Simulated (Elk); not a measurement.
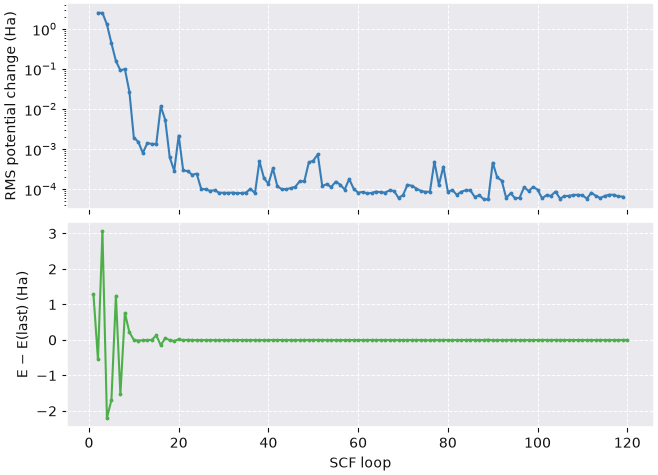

Convergence history. SCF loops of a calculation: RMS potential change, total energy less its last value. TbSb (Fm-3m, 2 atoms in the cell); DFT, PBE, all-electron APW+lo, Dirac cores, scalar-relativistic bands with second-variational spin-orbit coupling in Elk 11.2.3, patched build; R·Gmax 8, smearing of 0.054 eV, 9×9×9 k-mesh. Setting under test: spin-orbit coupling on. The target for the potential change is 10⁻⁶ Ha, and the program also tests an averaged energy change.

It did not converge: it stopped after 120 loops. After 3 sharp jumps up on the way, the potential change stalls around 9 × 10⁻⁵ from about step 52 on. The potential change starts near 3 and ends near 7 × 10⁻⁵ Ha.

Run time: the Elk run behind this (2 atoms in its input) lasted 63 min of wall time on one thread (processor not recorded). The command was `OMP_NUM_THREADS=1 elk`.
